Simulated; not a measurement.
# CH₂ (singlet): correlated methods under varied settings at a displaced geometry (v2)

What do other methods and options give for CH₂ (singlet) at this geometry, and how long do they take?

Program: an electronic-structure code, Gaussian basis. Level of theory: the settings change from run to run. These are calculated values, not measurements.

15 further runs of the same task are left out: 3 that didn't finish, 12 set aside as unsound or not needed.

## (1) The geometry

The geometry is a PBE0/def2-TZVP stationary point (not a proven minimum) with its atoms shifted at random (size 0.100 Å).

3 atoms, charge 0, spin multiplicity 1.

Atoms are counted from 1 here; the program's logs count them from 0.

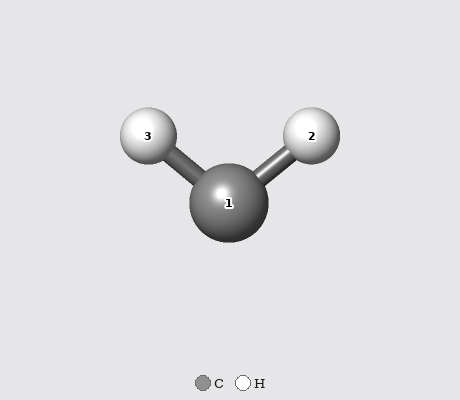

The structure; carbon grey, hydrogen white; atoms are numbered from 1 in the order of the file.

As a file:

```mol
CH2
  3D, bonds by distance, orders not assigned

  3  2  0  0  0  0  0  0  0  0999 V2000
    0.0182   -0.0999   -0.0011 C   0  0
   -0.1467    0.6116   -0.8516 H   0  0
   -0.0701    0.5792    0.8644 H   0  0
  1  2  8  0
  1  3  8  0
M  END
```

## (2) CISDT/def2-mTZVP

in.yaml reads:

```yaml
crystal:
  periodic: [false, false, false]
  atoms:
    - {symbol: C, position_ang: [0.018190, -0.099936, -0.001078]}
    - {symbol: H, position_ang: [-0.146685, 0.611632, -0.851578]}
    - {symbol: H, position_ang: [-0.070064, 0.579208, 0.864428]}
basis:
  gaussian: {orbitals: def2-mTZVP}
hamiltonian: {pseudopotentials: {relativity: none}}
correlation: {active_space: {ras: {orbitals: [3, 0, 21], electrons: 6, max_holes: 3, max_particles: 3}, fixed_orbitals: true}}
```

Command:

```
$ dft run in.yaml --threads 1 --pin off --events-out ev --progress --plain --max-ram 2393MiB
```

Standard output:

```text
Functional definition: HF
  name "HF"
  cite "Fock, Z. Phys. 61, 126 (1930) doi:10.1007/BF01340294"
  parent pbe
  exchange = exact_x
  correlation = 0
247 factors; integrals over basis functions are off by at most 1.2e-3 eV
mean field evaluation 1: about -1057.7608 eV, gradient 9.4e0 eV
mean field evaluation 2: about -1057.7585 eV, gradient 9.4e0 eV
mean field evaluation 4: about -1058.1145 eV, gradient 6.4e-1 eV
mean field evaluation 8: about -1058.1180 eV, gradient 6.1e-4 eV
mean field -1058.11804669 eV, -38.8851209976 hartree, gradient 2.2e-6 eV, S^2 0.000000; 0 other end points of the search recorded, 0 dependent functions left out
reference -1058.11804669 eV, -38.8851209976 hartree; 4, 4 occupied and 21, 21 virtual orbitals, 247 factors
state -1061.55880725 eV, -39.0115666161 hartree
Total energy: -1061.55880725 eV, -39.0115666161 hartree
```

It took 0.48 s on 1 thread of Arm Neoverse V1, shared host.

From the report: 49,486 determinants.

## (3) CISDTQ/6-31G

in.yaml reads:

```yaml
crystal:
  periodic: [false, false, false]
  atoms:
    - {symbol: C, position_ang: [0.018190, -0.099936, -0.001078]}
    - {symbol: H, position_ang: [-0.146685, 0.611632, -0.851578]}
    - {symbol: H, position_ang: [-0.070064, 0.579208, 0.864428]}
basis:
  gaussian: {orbitals: 6-31G}
correlation: {active_space: {ras: {orbitals: [4, 0, 9], electrons: 8, max_holes: 4, max_particles: 4}, fixed_orbitals: true}}
```

Same command.

Standard output:

```text
Functional definition: HF
  name "HF"
  cite "Fock, Z. Phys. 61, 126 (1930) doi:10.1007/BF01340294"
  parent pbe
  exchange = exact_x
  correlation = 0
191 factors; integrals over basis functions are off by at most 2.9e-4 eV
mean field evaluation 1: about -1056.9810 eV, gradient 8.2e0 eV
mean field evaluation 2: about -1056.9794 eV, gradient 8.1e0 eV
mean field evaluation 4: about -1057.2332 eV, gradient 4.3e-1 eV
mean field evaluation 8: about -1057.2350 eV, gradient 2.9e-7 eV
mean field -1057.23499072 eV, -38.8526692892 hartree, gradient 1.6e-6 eV, S^2 0.000000; 0 other end points of the search recorded, 0 dependent functions left out
reference -1057.23499072 eV, -38.8526692892 hartree; 4, 4 occupied and 9, 9 virtual orbitals, 191 factors
state -1059.70487895 eV, -38.9434360076 hartree
Total energy: -1059.70487895 eV, -38.9434360076 hartree
```

It took 0.42 s on 1 thread of Arm Neoverse V1, shared host.

From the report: 46,929 determinants.

## (4) CISD/6-31G

Edit in.yaml of step 3 so:

```diff
@@ -8,2 +8,2 @@
   gaussian: {orbitals: 6-31G}
-correlation: {active_space: {ras: {orbitals: [4, 0, 9], electrons: 8, max_holes: 4, max_particles: 4}, fixed_orbitals: true}}
+correlation: {active_space: {ras: {orbitals: [4, 0, 9], electrons: 8, max_holes: 2, max_particles: 2}, fixed_orbitals: true}}
```

Same command.

Standard output:

```text
Functional definition: HF
  name "HF"
  cite "Fock, Z. Phys. 61, 126 (1930) doi:10.1007/BF01340294"
  parent pbe
  exchange = exact_x
  correlation = 0
191 factors; integrals over basis functions are off by at most 2.9e-4 eV
mean field evaluation 1: about -1056.9810 eV, gradient 8.2e0 eV
mean field evaluation 2: about -1056.9794 eV, gradient 8.1e0 eV
mean field evaluation 4: about -1057.2332 eV, gradient 4.3e-1 eV
mean field evaluation 8: about -1057.2350 eV, gradient 2.9e-7 eV
mean field -1057.23499072 eV, -38.8526692892 hartree, gradient 1.6e-6 eV, S^2 0.000000; 0 other end points of the search recorded, 0 dependent functions left out
reference -1057.23499072 eV, -38.8526692892 hartree; 4, 4 occupied and 9, 9 virtual orbitals, 191 factors
state -1059.56225866 eV, -38.9381948087 hartree
Total energy: -1059.56225866 eV, -38.9381948087 hartree
```

Run time: 0.15 s. Hardware: 1 thread of Arm Neoverse V1, shared host.

From the report: 1,169 determinants.

## (5) NEVPT2(6,4)/cc-pVDZ

in.yaml reads:

```yaml
crystal:
  periodic: [false, false, false]
  atoms:
    - {symbol: C, position_ang: [0.018190, -0.099936, -0.001078]}
    - {symbol: H, position_ang: [-0.146685, 0.611632, -0.851578]}
    - {symbol: H, position_ang: [-0.070064, 0.579208, 0.864428]}
basis:
  gaussian: {orbitals: cc-pVDZ}
correlation: {method: sc_nevpt2, electrons: outside_noble_gas, active_space: {window: {electrons: 6, orbitals: 4}}}
output: {forces: true}
```

The command is unchanged.

Standard output:

```text
Functional definition: HF
  name "HF"
  cite "Fock, Z. Phys. 61, 126 (1930) doi:10.1007/BF01340294"
  parent pbe
  exchange = exact_x
  correlation = 0
220 factors; integrals over basis functions are off by at most 1.4e-3 eV
mean field evaluation 1: about -1057.6870 eV, gradient 9.0e0 eV
mean field evaluation 2: about -1057.6865 eV, gradient 9.0e0 eV
mean field evaluation 4: about -1058.0013 eV, gradient 4.8e-1 eV
mean field evaluation 8: about -1058.0037 eV, gradient 7.9e-7 eV
mean field -1058.00365840 eV, -38.8809173055 hartree, gradient 3.9e-6 eV, S^2 0.000000; 0 other end points of the search recorded, 0 dependent functions left out; unrestricted orbitals would lower it
reference -1058.00365840 eV, -38.8809173055 hartree; 4, 4 occupied and 20, 20 virtual orbitals, 220 factors
state -1058.60441610 eV, -38.9029947439 hartree
state -1058.60441610 eV, -38.9029947439 hartree; corrected -1060.84741854 eV, -38.9854235630 hartree
state -1058.47626480 eV, -38.8982852703 hartree
state -1058.47626480 eV, -38.8982852703 hartree; corrected -1060.70463547 eV, -38.9801763821 hartree
state -1058.60441610 eV, -38.9029947439 hartree; corrected -1060.84741854 eV, -38.9854235630 hartree
the orbitals are reached from a further start. From the first start the search ends at -1058.47626347 eV, -38.8982852215 hartree
the calculation of the forces begins
Total energy: -1060.84741854 eV, -38.9854235630 hartree
Atom 0 at     0.018190    -0.099936    -0.001078 Å, force     0.007684    -0.146561    -0.462526 eV/Å
Atom 1 at    -0.146685     0.611632    -0.851578 Å, force     0.023326    -0.110577     0.076447 eV/Å
Atom 2 at    -0.070064     0.579208     0.864428 Å, force    -0.031009     0.257138     0.386078 eV/Å
Dipole moment:    -0.064772     0.357453     0.010873 e Å
```

Run time: 0.21 s. Hardware: 1 thread of Arm Neoverse V1, shared host.

From the report: 10 determinants; active occupations 2.00, 2.00, 1.91, 0.09.

## (6) CCSDT on UHF/cc-pVDZ

in.yaml reads:

```yaml
crystal:
  periodic: [false, false, false]
  atoms:
    - {symbol: C, position_ang: [0.018190, -0.099936, -0.001078]}
    - {symbol: H, position_ang: [-0.146685, 0.611632, -0.851578]}
    - {symbol: H, position_ang: [-0.070064, 0.579208, 0.864428]}
basis:
  gaussian: {orbitals: cc-pVDZ, fitting: {mean_field: def2-universal-jkfit}}
magnetization: {spin_polarized: true, initial_magnetization: 0}
correlation: {method: ccsdt, electrons: all}
```

Launched as before.

Standard output:

```text
Functional definition: HF
  name "HF"
  cite "Fock, Z. Phys. 61, 126 (1930) doi:10.1007/BF01340294"
  parent pbe
  exchange = exact_x
  correlation = 0
111 factors; integrals over basis functions are off by at most 3.0e-1 eV
mean field evaluation 1: about -1057.6866 eV, gradient 6.3e0 eV
mean field evaluation 2: about -1057.9749 eV, gradient 1.5e0 eV
mean field evaluation 4: about -1058.0035 eV, gradient 8.7e-2 eV
mean field evaluation 8: about -1058.1754 eV, gradient 1.1e0 eV
mean field evaluation 16: about -1058.0035 eV, gradient 8.7e-2 eV
mean field evaluation 32: about -1057.7477 eV, gradient 1.0e0 eV
mean field evaluation 64: about -1053.9718 eV, gradient 1.1e1 eV
mean field evaluation 96: about -1058.0037 eV, gradient 4.1e-2 eV
mean field -1058.49389008 eV, -38.8989329875 hartree, gradient 2.2e-6 eV, S^2 0.706394; 6 other end points of the search recorded, 0 dependent functions left out
determinant -1058.49389008 eV, -38.8989329875 hartree, with singles and doubles -1061.86037077 eV, -39.0226488710 hartree
determinant -1057.63042619 eV, -38.8672012750 hartree, with singles and doubles -1061.36086414 eV, -39.0042923408 hartree
determinant -1058.49389008 eV, -38.8989329875 hartree, with singles and doubles -1061.86265961 eV, -39.0227329844 hartree
determinant -1057.63042619 eV, -38.8672012750 hartree, with singles and doubles -1061.38544870 eV, -39.0051958070 hartree
determinant -1058.00370272 eV, -38.8809189343 hartree, with singles and doubles -1061.81612112 eV, -39.0210227262 hartree
reference -1058.49389008 eV, -38.8989329875 hartree; 4, 4 occupied and 20, 20 virtual orbitals, 111 factors
second order -2.73343245 eV of doubles, -0.00000000 eV of singles
cycle   1  -3.18667225 eV  change   -4.5e-1 eV  update   4.5e-2
cycle   2  -3.41101048 eV  change   -2.2e-1 eV  update   2.1e-2
cycle   3  -3.43084096 eV  change   -2.0e-2 eV  update   1.1e-2
cycle   4  -3.44298348 eV  change   -1.2e-2 eV  update   6.1e-3
cycle   5  -3.44286767 eV  change    1.2e-4 eV  update   2.7e-3
cycle   6  -3.44352377 eV  change   -6.6e-4 eV  update   1.3e-3
cycle   7  -3.44388149 eV  change   -3.6e-4 eV  update   1.0e-3
cycle   8  -3.44364859 eV  change    2.3e-4 eV  update   9.7e-4
cycle   9  -3.44369907 eV  change   -5.0e-5 eV  update   9.6e-4
cycle  10  -3.44370661 eV  change   -7.5e-6 eV  update   9.6e-4
cycle  11  -3.44359875 eV  change    1.1e-4 eV  update   9.6e-4
cycle  12  -3.44377750 eV  change   -1.8e-4 eV  update   9.6e-4
cycle  13  -3.44372936 eV  change    4.8e-5 eV  update   9.6e-4
cycle  14  -3.44368139 eV  change    4.8e-5 eV  update   9.6e-4
cycle  15  -3.44370374 eV  change   -2.2e-5 eV  update   9.6e-4
cycle  16  -3.44343881 eV  change    2.6e-4 eV  update   9.6e-4
cycle  17  -3.44290660 eV  change    5.3e-4 eV  update   9.6e-4
cycle  18  -3.43859945 eV  change    4.3e-3 eV  update   9.6e-4
cycle  19  -3.43043475 eV  change    8.2e-3 eV  update   1.7e-3
cycle   1  -3.40023353 eV  update   3.2e-2
cycle   2  -3.40399972 eV  change   -3.8e-3 eV  update   1.9e-2
cycle   3  -3.41291812 eV  change   -8.9e-3 eV  update   1.1e-2
cycle   4  -3.42050664 eV  change   -7.6e-3 eV  update   4.2e-3
cycle   5  -3.42271986 eV  change   -2.2e-3 eV  update   1.5e-3
cycle   6  -3.42354699 eV  change   -8.3e-4 eV  update   5.2e-4
cycle   7  -3.42370032 eV  change   -1.5e-4 eV  update   2.4e-4
cycle   8  -3.42375898 eV  change   -5.9e-5 eV  update   1.9e-4
cycle   9  -3.42379743 eV  change   -3.8e-5 eV  update   1.8e-4
cycle  10  -3.42378621 eV  change    1.1e-5 eV  update   1.8e-4
cycle  11  -3.42370723 eV  change    7.9e-5 eV  update   1.8e-4
cycle  12  -3.42333908 eV  change    3.7e-4 eV  update   1.7e-4
cycle  13  -3.42261165 eV  change    7.3e-4 eV  update   1.5e-4
cycle  14  -3.42215675 eV  change    4.5e-4 eV  update   1.4e-4
cycle  15  -3.42164734 eV  change    5.1e-4 eV  update   7.2e-5
cycle  16  -3.42154576 eV  change    1.0e-4 eV  update   4.1e-5
cycle  17  -3.42148373 eV  change    6.2e-5 eV  update   3.0e-5
cycle  18  -3.42148150 eV  change    2.2e-6 eV  update   1.7e-5
cycle  19  -3.42148181 eV  change   -3.1e-7 eV  update   7.5e-6
cycle  20  -3.42148440 eV  change   -2.6e-6 eV  update   1.5e-6
cycle  21  -3.42148322 eV  change    1.2e-6 eV  update   1.3e-6
cycle  22  -3.42148367 eV  change   -4.5e-7 eV  update   1.0e-6
cycle  23  -3.42148379 eV  change   -1.2e-7 eV  update   1.6e-7
Total energy: -1061.91537387 eV, -39.0246701977 hartree
```

Run time: 4.4 s. Hardware: 1 thread of Arm Neoverse V1, shared host.

From the report: ⟨S²⟩ of the determinant 0.706 (pure singlet: 0.00); correlation -3.4215 eV; T1 0.183; largest double amplitude 0.28. The determinant is far from a pure spin state, so its energy mixes those of several spin states (harmless only where they are near-degenerate, as at dissociation).

## (7) CCSDT(Q)/B on UHF/cc-pVDZ

Edit in.yaml of step 6 so:

```diff
@@ -7,4 +7,4 @@
 basis:
-  gaussian: {orbitals: cc-pVDZ, fitting: {mean_field: def2-universal-jkfit}}
+  gaussian: {orbitals: cc-pVDZ}
 magnetization: {spin_polarized: true, initial_magnetization: 0}
-correlation: {method: ccsdt, electrons: all}
+correlation: {method: ccsdt_q_b, electrons: outside_noble_gas, diis_vectors: 12}
```

Same command.

Standard output:

```text
Functional definition: HF
  name "HF"
  cite "Fock, Z. Phys. 61, 126 (1930) doi:10.1007/BF01340294"
  parent pbe
  exchange = exact_x
  correlation = 0
421 factors; integrals over basis functions are off by at most 1.4e-7 eV
mean field evaluation 1: about -1057.6870 eV, gradient 6.3e0 eV
mean field evaluation 2: about -1057.6865 eV, gradient 6.3e0 eV
mean field evaluation 4: about -1058.0013 eV, gradient 3.4e-1 eV
mean field evaluation 8: about -1058.0037 eV, gradient 5.6e-7 eV
mean field evaluation 16: about -1058.4939 eV, gradient 2.3e-6 eV
mean field evaluation 32: about -1058.0037 eV, gradient 2.0e-1 eV
mean field evaluation 64: about -1058.4939 eV, gradient 3.6e-4 eV
mean field evaluation 96: about -1057.6305 eV, gradient 3.3e-2 eV
mean field evaluation 128: about -1057.5499 eV, gradient 2.5e0 eV
mean field evaluation 160: about -1057.6304 eV, gradient 2.6e-6 eV
mean field -1058.49386449 eV, -38.8989320470 hartree, gradient 5.8e-6 eV, S^2 0.706409; 6 other end points of the search recorded, 0 dependent functions left out
determinant -1058.49386449 eV, -38.8989320470 hartree, with singles and doubles -1061.81122165 eV, -39.0208426743 hartree
determinant -1057.63043158 eV, -38.8672014731 hartree, with singles and doubles -1061.31396166 eV, -39.0025687066 hartree
determinant -1058.49386449 eV, -38.8989320470 hartree, with singles and doubles -1061.81347405 eV, -39.0209254483 hartree
determinant -1057.63043158 eV, -38.8672014731 hartree, with singles and doubles -1061.33913460 eV, -39.0034937951 hartree
determinant -1058.00366042 eV, -38.8809173796 hartree, with singles and doubles -1061.76813887 eV, -39.0192594110 hartree
1 core orbitals not correlated: weight in the atoms' cores, before any rotation towards them, 1.000 or more for the frozen orbitals, at most 0.000 for the correlated occupied ones
reference -1058.49386449 eV, -38.8989320470 hartree; 3, 3 occupied and 20, 20 virtual orbitals, 421 factors
second order -2.68348306 eV of doubles, -0.00000000 eV of singles
cycle   1  -3.13698560 eV  change   -4.5e-1 eV  update   4.6e-2
cycle   2  -3.36076915 eV  change   -2.2e-1 eV  update   2.1e-2
cycle   3  -3.38117865 eV  change   -2.0e-2 eV  update   1.1e-2
cycle   4  -3.39287747 eV  change   -1.2e-2 eV  update   6.1e-3
cycle   5  -3.39282713 eV  change    5.0e-5 eV  update   2.7e-3
cycle   6  -3.39350110 eV  change   -6.7e-4 eV  update   1.3e-3
cycle   7  -3.39383786 eV  change   -3.4e-4 eV  update   1.0e-3
cycle   8  -3.39361354 eV  change    2.2e-4 eV  update   9.6e-4
cycle   9  -3.39366488 eV  change   -5.1e-5 eV  update   9.5e-4
cycle  10  -3.39368371 eV  change   -1.9e-5 eV  update   9.5e-4
cycle  11  -3.39366352 eV  change    2.0e-5 eV  update   9.5e-4
cycle  12  -3.39380196 eV  change   -1.4e-4 eV  update   9.5e-4
cycle  13  -3.39518442 eV  change   -1.4e-3 eV  update   9.5e-4
cycle  14  -3.39562302 eV  change   -4.4e-4 eV  update   9.5e-4
cycle  15  -3.39807368 eV  change   -2.5e-3 eV  update   9.4e-4
cycle  16  -3.38631180 eV  change    1.2e-2 eV  update   4.9e-3
cycle  17  -3.39462355 eV  change   -8.3e-3 eV  update   1.5e-3
cycle  18  -3.39578994 eV  change   -1.2e-3 eV  update   4.3e-3
cycle  19  -3.40304499 eV  change   -7.3e-3 eV  update   7.2e-3
cycle   1  -3.40256459 eV  update   2.2e-3
cycle   2  -3.40316141 eV  change   -6.0e-4 eV  update   1.2e-3
cycle   3  -3.40404659 eV  change   -8.9e-4 eV  update   8.5e-4
cycle   4  -3.40440123 eV  change   -3.5e-4 eV  update   7.0e-4
cycle   5  -3.40476377 eV  change   -3.6e-4 eV  update   6.7e-4
cycle   6  -3.40499359 eV  change   -2.3e-4 eV  update   6.6e-4
cycle   7  -3.40493076 eV  change    6.3e-5 eV  update   6.5e-4
cycle   8  -3.40555176 eV  change   -6.2e-4 eV  update   6.6e-4
cycle   9  -3.40817221 eV  change   -2.6e-3 eV  update   6.2e-4
cycle  10  -3.41080170 eV  change   -2.6e-3 eV  update   1.4e-3
cycle  11  -3.41263266 eV  change   -1.8e-3 eV  update   1.1e-3
cycle  12  -3.41322150 eV  change   -5.9e-4 eV  update   1.7e-4
cycle  13  -3.41375598 eV  change   -5.3e-4 eV  update   1.2e-3
cycle  14  -3.41387996 eV  change   -1.2e-4 eV  update   1.0e-3
cycle  15  -3.41381911 eV  change    6.1e-5 eV  update   4.5e-5
cycle  16  -3.41375215 eV  change    6.7e-5 eV  update   2.1e-4
cycle  17  -3.41374521 eV  change    6.9e-6 eV  update   7.6e-5
cycle  18  -3.41375099 eV  change   -5.8e-6 eV  update   3.2e-6
cycle  19  -3.41375072 eV  change    2.8e-7 eV  update   8.6e-6
cycle  20  -3.41375003 eV  change    6.9e-7 eV  update   3.2e-6
cycle  21  -3.41374973 eV  change    2.9e-7 eV  update   4.9e-7
perturbative correction -0.01987289 eV, -0.0007303153 hartree
WARN: the results are in doubt because among natural orbitals the method converges to other amplitudes
Total energy: -1061.92748711 eV, -39.0251153511 hartree
In doubt: among natural orbitals the method converges to other amplitudes
```

Wall time 6.5 s (1 thread of Arm Neoverse V1, shared host).

From the report: ⟨S²⟩ of the determinant 0.706 (pure singlet: 0.00); correlation -3.4336 eV; T1 0.150; largest double amplitude 0.69. The determinant is far from a pure spin state, so its energy mixes those of several spin states (harmless only where they are near-degenerate, as at dissociation). Mind the lines of doubt at the end of the log.

## (8) The runs in one table

Where basis and cores are those of an earlier FCI/cc-pVDZ run (-1061.8724 eV), and the state is the same kind, the miss against it is given. † marks a result that the program doubts.

| level | correlated | functions | energy (eV) | from FCI (meV) | time |
| --- | --- | --- | --- | --- | --- |
| CISDT/def2-mTZVP | outside noble gas | 25 | -1061.5588 |  | 0.48 s |
| CISDTQ/6-31G | all | 13 | -1059.7049 |  | 0.42 s |
| CISD/6-31G | all | 13 | -1059.5623 |  | 0.15 s |
| NEVPT2(6,4)/cc-pVDZ | outside noble gas | 24 | -1060.8474 | 1025.0 | 0.21 s |
| CCSDT on UHF/cc-pVDZ | all | 24 | -1061.9154 |  | 4.4 s |
| CCSDT(Q)/B on UHF/cc-pVDZ † | outside noble gas | 24 | -1061.9275 | -55.1 | 6.5 s |

## (9) Summary of results

| quantity | value |
| --- | --- |
| runs | 6 |
| quickest | CISD/6-31G, 0.15 s |
| slowest | CCSDT(Q)/B on UHF/cc-pVDZ †, 6.5 s |

**Reading.** Total energies in different bases, with other cores or another treatment of relativity can't be set against each other. CCSDT(Q)/B on UHF/cc-pVDZ † took 44 times as long as CISD/6-31G; the jobs differ in more than the method. Among the correlated runs with a miss given, it spans -55 to +1025 meV.
